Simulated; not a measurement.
## Single-point calculation, with input and output: Y2Co3Si5 (part 1 of 3)

Y2Co3Si5 (C2/c, 20 atoms in the cell), computed with DFT PBE, scalar-relativistic, plane waves, PAW, spin-polarised.

The structure derives from a Materials Project entry. Figures and captions count atoms from 1; the log counts them from 0 in places.

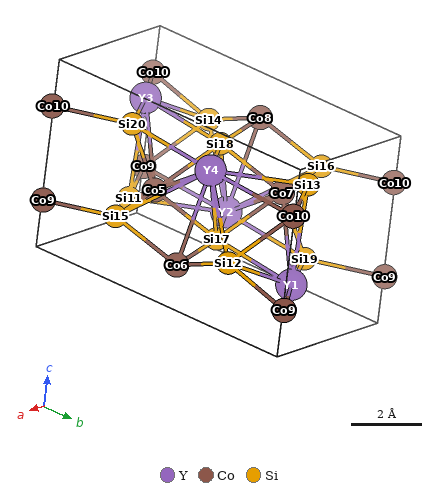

The input geometry (ball-and-stick view of the cell of the calculation, seen slightly off an axis; atoms are numbered from 1 in the order of the input).

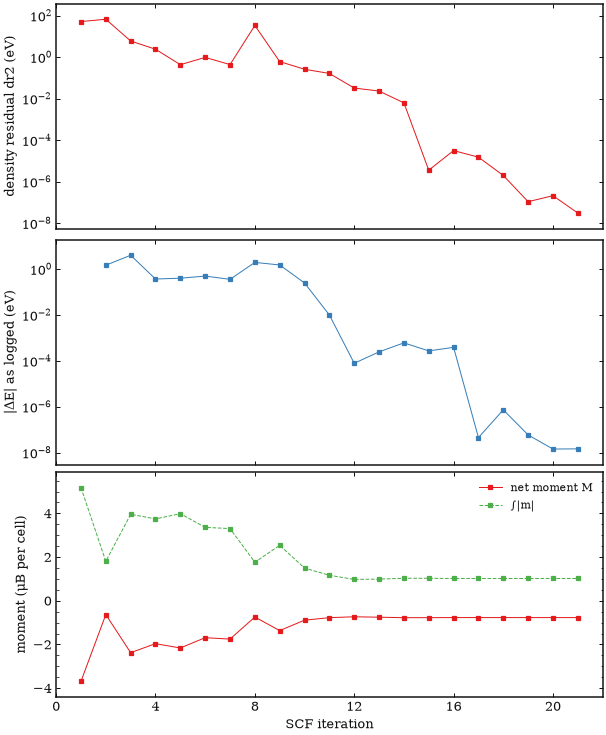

Convergence of the self-consistent field: density residual dr2, size of the energy change and magnetic moment against the SCF iteration. The residual falls unevenly and jumps up by a factor of two or more 3 times on the way down. The net moment goes from −3.7 to −0.8 μB per cell.

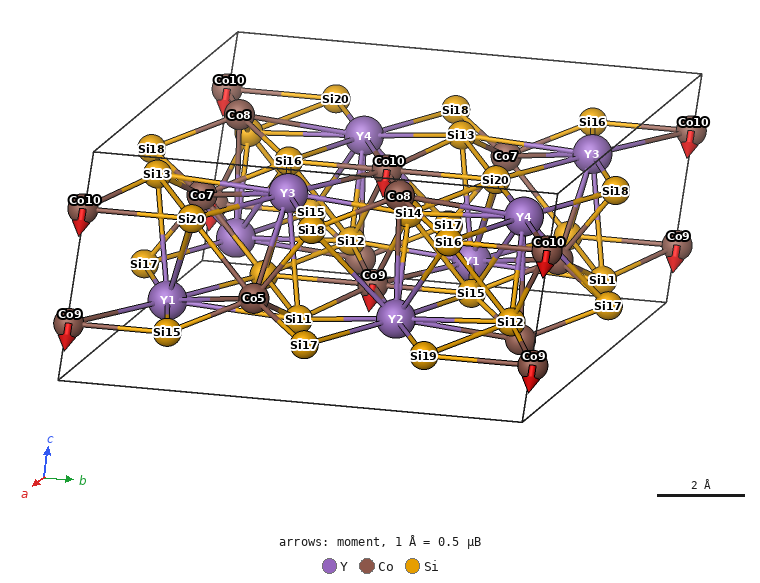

Magnetic moments of the sites as red arrows (ball-and-stick view of the cell 2 times as large as that of the calculation, set on its symmetry axes, seen slightly off an axis; atoms are numbered from 1 in the order of the input); small moments hardly show. The run is collinear, so the axis drawn is arbitrary. Site moments: Co9, Co10 (−0.34 μB). They are counted near the atoms and needn't add up to the moment of the cell.

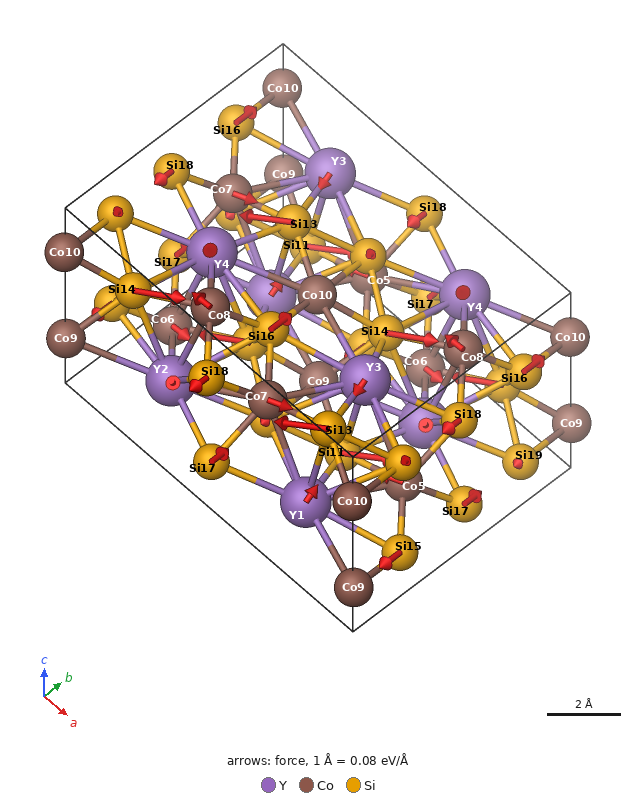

Forces on the atoms as red arrows (ball-and-stick view of the cell 2 times as large as that of the calculation, set on its symmetry axes, seen at an oblique angle; atoms are numbered from 1 in the order of the input). The largest act on Si11, Si12, Si13, Si14 (0.14 eV/Å); Si15, Si16 (0.09 eV/Å); Si17, Si18 (0.07 eV/Å); Co5, Co6, Co7, Co8 (0.06 eV/Å), among others. The geometry is not a stationary point of this energy.

The input and output of the run follow.

### The input
```yaml
crystal:
  lattice:
    - [5.3529501559, -5.67999525, 0.0]
    - [5.3529501559, 5.67999525, 0.0]
    - [-2.6355769949, 0.0, 4.8108663338]
  atoms:
    - { symbol: "Y", position: [0.59893516, 0.86916484, 0.23617406] }
    - { symbol: "Y", position: [0.13083516, 0.40106484, 0.26382594] }
    - { symbol: "Y", position: [0.40106484, 0.13083516, 0.76382594] }
    - { symbol: "Y", position: [0.86916484, 0.59893516, 0.73617406] }
    - { symbol: Co, position: [0.53817308, 0.26275042, 0.3735818] }
    - { symbol: Co, position: [0.73724958, 0.46182692, 0.1264182] }
    - { symbol: Co, position: [0.46182692, 0.73724958, 0.6264182] }
    - { symbol: Co, position: [0.26275042, 0.53817308, 0.8735818] }
    - { symbol: Co, position: [0.99615158, 0.00384842, 0.25], spin: -3.0 }
    - { symbol: Co, position: [0.00384842, 0.99615158, 0.75], spin: -3.0 }
    - { symbol: Si, position: [0.26089483, 0.061394, 0.16323663] }
    - { symbol: Si, position: [0.938606, 0.73910517, 0.33676337] }
    - { symbol: Si, position: [0.73910517, 0.938606, 0.83676337] }
    - { symbol: Si, position: [0.061394, 0.26089483, 0.66323663] }
    - { symbol: Si, position: [0.78409898, 0.21590102, 0.25] }
    - { symbol: Si, position: [0.21590102, 0.78409898, 0.75] }
    - { symbol: Si, position: [0.48873843, 0.51126157, 0.25] }
    - { symbol: Si, position: [0.51126157, 0.48873843, 0.75] }
    - { symbol: Si, position: [0.23073806, 0.76926194, 0.25] }
    - { symbol: Si, position: [0.76926194, 0.23073806, 0.75] }
basis:
  ecutwfc: 420
kpoints:
  mp_grid: { grid: [4, 4, 4] }
hamiltonian:
  xc: pbe
scf:
  occupations: { method: gaussian, width: 0.1 }
  lower_state_search: "off"
output:
  forces: true
  stress: true
  eigenvalues: true
  populations: true
magnetization:
  spin_polarized: true
```

Run as:
```bash
dft run input.yaml --threads 4 --pin off --max-ram 9216MiB --backend cpu --events-out ev --progress --plain --runs-dir out
```

### The program's output
```
Engine: dft, aarch64-unknown-linux-gnu
Pseudopotentials: kind: paw
Pseudopotential: Y, paw, valence charge 11, recommended cutoff 420 eV (normal), Y.paw
Pseudopotential: Co, paw, valence charge 17, recommended cutoff 420 eV (normal), Co.paw
Pseudopotential: Si, paw, valence charge 4, recommended cutoff 420 eV (normal), Si.paw
Functional definition: PBE
  parameter kappa = 0.804
  parameter beta = 0.06672455060314922
  exchange = pbe_x(kappa = kappa, mu = beta*pi^2/3)
  correlation = pbe_c(beta = beta)
Crystal: 20 atoms, lattice volume = 292.546 Å³
Basis set: ecut = 420 eV, 5717 PW (Γ), exchange–correlation on 108×108×80 points (8 copies of the dense FFT grid, shifted against one another)
Bands: 116, of which v1, the nominal top of the filled ones, is band 93 counted from 1 (92 counted from 0)
Symmetry: 4 space group operations
Space group: C2/c (ITA 15), of the structure as read, at distance tolerance 6.6e-5 Å
Magnetic group: BNS 15.85 (UNI 92), of the structure as read, at distance tolerance 6.6e-5 Å
k-points: 24 of 64
Non-local potential: Y, projectors of the file, l = 0: 3, l = 1: 2, l = 2: 2, l = 3: 1
Non-local potential: Co, projectors of the file, l = 0: 3, l = 1: 2, l = 2: 3, l = 3: 1
Non-local potential: Si, projectors of the file, l = 0: 2, l = 1: 2, l = 2: 2
PAW form: soft (Blöchl's): semilocal exchange-correlation on the pseudo side does not see the compensation charge
PAW one-centre angular grid: Y, 590 points (default); XC on 64 Gauss nodes
PAW one-centre angular grid: Co, 590 points (default); XC on 64 Gauss nodes
PAW one-centre angular grid: Si, 110 points (default); XC on 64 Gauss nodes
Initial density: superposition of atomic densities (chi_scale 0.1, normalization cell, long waves kept (reshape's long-wave potential 0.01 eV rms))
Starting moments: Σ|m| = 6 μB on 2 of 20 sites
Initial wavefunctions: pseudopotential atomic-orbital guess
Functional: x = pbe(κ = 0.804, μ = 0.2195149727645171), c = pbe(β = 0.06672455060314922)
```

Time and hardware: the PBE single point behind this (20 atoms in its input) took 71 s of wall time on 4 threads of Arm Neoverse V2, with a peak memory of 1.8 GiB. The host was shared with other jobs. The program was a development build.
